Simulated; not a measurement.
# Single-point calculation of LuP

LuP (P1, 2 atoms in the cell), computed with DFT PBE, scalar-relativistic, plane waves, PAW, no spin polarisation.

The structure derives from a Materials Project entry. Figures and captions count atoms from 1; the log counts them from 0 in places.

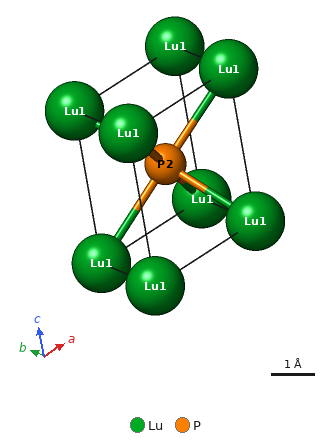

*The structure as given in the input (ball-and-stick view of the cell of the calculation, seen slightly off an axis; atoms are numbered from 1 in the order of the input).*

Near neighbours in the crystal (not all of them lie inside the picture): Lu has 6 P at 2.72 to 2.81 Å; P has 6 Lu at 2.72 to 2.81 Å.

The input
```yaml
crystal:
  lattice:
    - [0.0, 2.7618574834, 2.7618574834]
    - [2.7618574834, 0.0, 2.7618574834]
    - [2.7618574834, 2.7618574834, 0.0]
  atoms:
    - { symbol: Lu, position: [0.0, 0.0, 0.0] }
    - { symbol: P, position: [0.5057439652, 0.4971108337, 0.5104539032] }
basis:
  ecutwfc: 420
  fft_grid_basis: typed
kpoints:
  mp_grid: { grid: [10, 10, 10] }
hamiltonian:
  xc: pbe
  pseudopotentials: { kind: paw }
scf:
  occupations: { method: gaussian, width: 0.05 }
output:
  forces: true
  stress: true
  eigenvalues: true
  bader: true
  write_density: true
  volumetric_format: npy
```

Command:
```bash
dft run input.yaml --threads 1 --pin off --max-ram 2560MiB --backend cpu --events-out ev --progress --plain --runs-dir out
```

The program's output
```
Engine: dft, aarch64-unknown-linux-gnu
Pseudopotentials: kind: paw
Pseudopotential: Lu, paw, valence charge 25, recommended cutoff 420 eV (normal), Lu.paw
Pseudopotential: P, paw, valence charge 5, recommended cutoff 420 eV (normal), P.paw
Functional definition: PBE
  parameter kappa = 0.804
  parameter beta = 0.06672455060314922
  exchange = pbe_x(kappa = kappa, mu = beta*pi^2/3)
  correlation = pbe_c(beta = beta)
Crystal: 2 atoms, lattice volume = 42.134 Å³
Basis set: ecut = 420 eV, 869 PW (Γ), exchange–correlation on 54×54×54 points (8 copies of the dense FFT grid, shifted against one another)
Bands: 19, of which v1, the nominal top of the filled ones, is band 15 counted from 1 (14 counted from 0)
Symmetry: 1 space group operations
Space group: P1 (ITA 1), of the structure as read, at distance tolerance 3.5e-5 Å
k-points: 504 of 1000 (time reversal used)
Non-local potential: Lu, projectors of the file, l = 0: 3, l = 1: 2, l = 2: 2, l = 3: 3
Non-local potential: P, projectors of the file, l = 0: 2, l = 1: 2, l = 2: 2
PAW form: soft (Blöchl's): semilocal exchange-correlation on the pseudo side does not see the compensation charge
PAW one-centre angular grid: Lu, 590 points (default); XC on 64 Gauss nodes
PAW one-centre angular grid: P, 110 points (default); XC on 64 Gauss nodes
Initial density: superposition of atomic densities (neutral atoms: chi_scale 0, normalization atom), corrected by the library's trained network
Initial wavefunctions: pseudopotential atomic-orbital guess
Functional: x = pbe(κ = 0.804, μ = 0.2195149727645171), c = pbe(β = 0.06672455060314922)
SCF iter   1: F=—  HF=-15491.253283 eV  |F-HF|=—  |Δ(HF+E_count)|=         —  Δρ=8.85e-4  dr2=3.96e-4  ethr=1.77e-3  ⟨swp⟩=5.9  Hψ=56157  notcnv=0
preconditioner: auto → Kerker (q_TF=auto, 2.578 Å⁻¹)  [metal: Δε(μ)=0.054 eV  Ē_g=12.960 eV  σ=0.050 eV  W_gap=0.44  n_scr=14 (ndim 8)  ℏωp=30.3 eV  f_vac=0.000  D(μ)=0.41/eV (n_scr^D=0)]
SCF iter   2: F=—  HF=-15491.251921 eV  |F-HF|=—  |Δ(HF+E_count)|=   1.36e-3  Δρ=5.89e-4  dr2=1.48e-4  ethr=1.32e-6  ⟨swp⟩=3.5  Hψ=31860  notcnv=0
SCF iter   3: F=—  HF=-15491.251926 eV  |F-HF|=—  |Δ(HF+E_count)|=   4.32e-6  Δρ=3.65e-4  dr2=4.75e-5  ethr=4.95e-7  ⟨swp⟩=3.0  Hψ=21587  notcnv=0
SCF iter   4: F=—  HF=-15491.251905 eV  |F-HF|=—  |Δ(HF+E_count)|=   2.07e-5  Δρ=9.55e-5  dr2=2.68e-6  ethr=1.58e-7  ⟨swp⟩=2.9  Hψ=20892  notcnv=0
SCF iter   5: F=—  HF=-15491.251905 eV  |F-HF|=—  |Δ(HF+E_count)|=   2.26e-7  Δρ=4.55e-5  dr2=9.01e-7  ethr=8.95e-9  ⟨swp⟩=2.2  Hψ=17225  notcnv=0
SCF iter   6: F=-15491.251906 eV  HF=-15491.251906 eV  |F-HF|=6.16e-9  |Δ(HF+E_count)|=   4.24e-7  Δρ=1.25e-5  dr2=5.74e-8  ethr=3.33e-10  ⟨swp⟩=7.7  Hψ=68385  notcnv=0
SCF 1 converged in 6 iterations: F = -15491.251906 eV  dr2 = 5.74e-8
  greatest PAW one-centre occupation: 0.998 electrons in one spin orbital (limit 2), on the Lu atom at site 0 (counted from 0), in its partial waves of l = 0
```

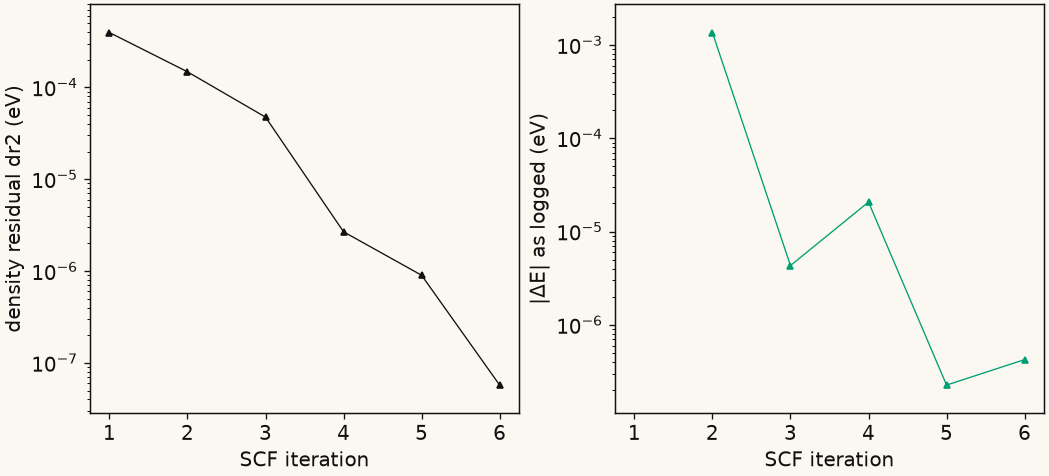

*Convergence of the self-consistent field: density residual dr2 and size of the energy change against the SCF iteration.*

The residual falls at every step.

```
SCF converged after 6 iterations
Free energy (F): -15491.251906 eV
Harris-Foulkes:  -15491.251906 eV  (|F-HF|=6.16e-9)
Internal energy: -15491.251374 eV  (E = F + TS)
E sigma→0 (E₀):  -15491.251640 eV
Entropy (-TS):   -0.000531 eV (-0.266 meV/atom)
Fermi energy:    12.578758 eV
--- Per-component energies (eV) ---
  E_band       = 10.785017
  E_kinetic    = 490.849281
  E_local      = -7140.794381  (includes V_loc(G=0)·N_el)
  E_nonlocal   = 608.922381
  E_hartree    = 3013.453598
  E_xc         = -281.598838
  E_vxc        = -321.582406  (∫ρ·V_xc dr)
  E_paw        = -7942.751500  (= ΣΔE_a)
  E_vpaw       = 346.498798  (= ΣTr[D̂ρ^β])
  E_aug_tail   = 0.000039  (compensation charges beyond the density's cutoff)
  E_ewald      = -4239.331955
  E_smearing   = -0.000531  (= −TS)
  E_closure    = -0.000000  (closes the sum)
  Σ components = -15491.251906   (vs F -15491.251906, Δ=0.00e0)
--- Forces (eV/Å), atoms counted from 1 ---
  atom   1  Lu     0.11498925     0.24722098     0.04334990
  atom   2  P     -0.11495710    -0.24715257    -0.04333784
  max |Σ_I F_I| component: 6.84e-5 eV/Å
--- Stress (GPa, compression-positive) ---
        0.193896      -0.044104      -0.007696
       -0.044101       0.400713      -0.016599
       -0.007696      -0.016599       0.145472
  P = ⅓ Tr σ = 0.2467 GPa (2.467 kbar)
--- Band table (eV; the first three rows and the last of 504) ---
  k-point 0: bands = ["-43.1335", "-13.7755", "-13.7747", "-13.7745", "1.4585", "8.0091", "8.0094", "8.0094", "8.0608", "8.1156", "8.1156", "8.1157", "13.0791", "13.0849", "13.0902", "14.1588", "14.1881", "14.1980", "14.9971"]
  k-point 1: bands = ["-43.1330", "-13.7928", "-13.7770", "-13.7765", "1.5988", "8.0040", "8.0153", "8.0156", "8.0630", "8.1114", "8.1115", "8.1158", "12.0929", "12.4988", "12.5147", "14.4039", "14.4152", "14.5337", "15.7330"]
  k-point 2: bands = ["-43.1316", "-13.8392", "-13.7820", "-13.7815", "1.9965", "7.9878", "8.0330", "8.0332", "8.0691", "8.1010", "8.1011", "8.1163", "10.6045", "11.6551", "11.6619", "14.8026", "14.9399", "14.9448", "17.1481"]
  k-point 503: bands = ["-43.1281", "-13.9575", "-13.7950", "-13.7945", "3.4552", "7.5125", "8.0729", "8.0733", "8.0791", "8.0997", "8.1000", "8.1175", "8.1292", "10.4079", "10.4092", "16.5782", "17.2909", "17.2941", "17.3525"]
--- Bader charges: 2 sites ---
  site symbol  charge [e]  shift [e]
     0     Lu      1.7205     0.0002
     1      P     -1.7205     0.0002
  estimated error of the sums over rays = 5.7e-4 e
```

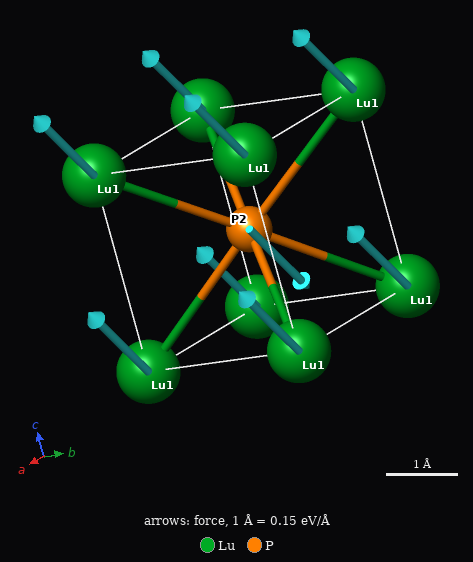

*Forces on the atoms as teal arrows (ball-and-stick view of the cell of the calculation, seen slightly off an axis; atoms are numbered from 1 in the order of the input).*

The largest act on Lu1 (0.28 eV/Å); P2 (0.28 eV/Å). The geometry is not a stationary point of this energy.

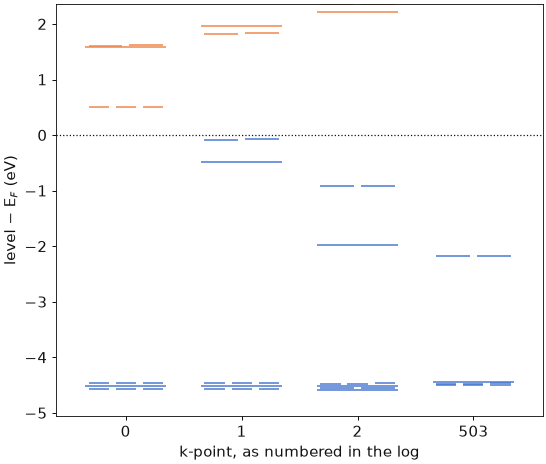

*Kohn–Sham levels near the Fermi level (dotted) at the few k-points that the log prints; levels within 0.02 eV of each other stand side by side.*

The system is metallic on the full mesh.

Key numbers

```csv
quantity,value
outcome,converged
space group (tolerance 0.01 Å),P1 (1)
electrons treated,30
free energy,−15491.2519 eV
Fermi energy,12.579 eV
gap on the k-point mesh,none (metallic)
pressure,0.25 GPa
largest force (length of the vector),0.276 eV/Å
hardware,"1 thread of Arm Neoverse N1, 98 GiB of memory available, shared host"
wall time,95 s
peak memory,0.63 GiB
```
